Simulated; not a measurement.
```xyz
18
Lattice="6.0332 0.0000 0.0000 -3.0166 5.2249 0.0000 0.0000 0.0000 24.7805" Properties=species:S:1:pos:R:3 pbc="T T T"
Ba    0.0000    0.0000    0.0000
Ba    3.0166    1.7416    8.2601
Ba    0.0000    3.4833   16.5204
Ca    0.0000    3.4833    4.1302
Ca    0.0000    0.0000   12.3903
Ca    3.0166    1.7416   20.6503
I     0.0000    3.4833    1.1629
I     0.0000    0.0000    9.4233
I     3.0166    1.7416   17.6834
I     0.0000    0.0000    3.2462
I     3.0166    1.7416   11.5063
I     0.0000    3.4833   19.7664
I     3.0166    1.7416    5.0141
I     0.0000    3.4833   13.2742
I     0.0000    0.0000   21.5343
I     0.0000    3.4833    7.0971
I     0.0000    0.0000   15.3572
I     3.0166    1.7416   23.6176
```

Space group R-3m; a structure from a database of computed crystals, not necessarily the ambient phase; not relaxed (largest force 0.6 eV/Å).

Computed with DFT PBEsol, scalar-relativistic, plane waves, PAW.

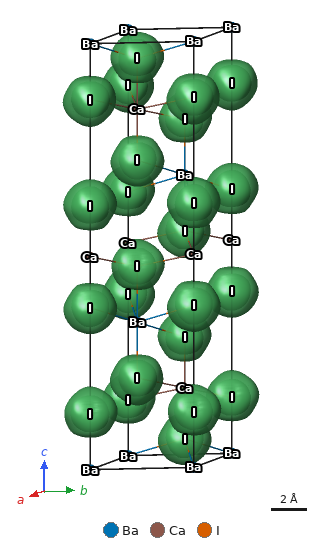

BaCaI$_{4}$. Isosurface of the electron localisation function at 0.7 (green), seen slightly off an axis. Core shells and regions of very low density are left out. Sticks mark near contacts.

**What do the ELF domains correspond to?**

The ELF exceeds this value in twelve regions wrapped around I (the valence shell of each), counted in one cell of 18 atoms. Any copies at cell faces, edges or corners count once. Profiles from the grid: Ca–I (2.97 Å): the ELF peaks at about 0.80 in the valence shell of I, 1.3 Å from its nucleus, and falls to about 0.10 next to Ca: a closed-shell, largely ionic contact. Ba–I (3.25 Å): the ELF is about 0.25 at the midpoint; a closed-shell, largely ionic contact.

Cost: the PBEsol single point behind this (6 atoms in its input) took 76 s on one thread of Arm Neoverse N1, with a peak memory of 0.66 GiB. Command: `dft run input.yaml --threads 1 --pin off --max-ram 2048MiB --backend cpu --events-out ev --progress --plain --runs-dir out`. The host was shared, and the program was a development build.
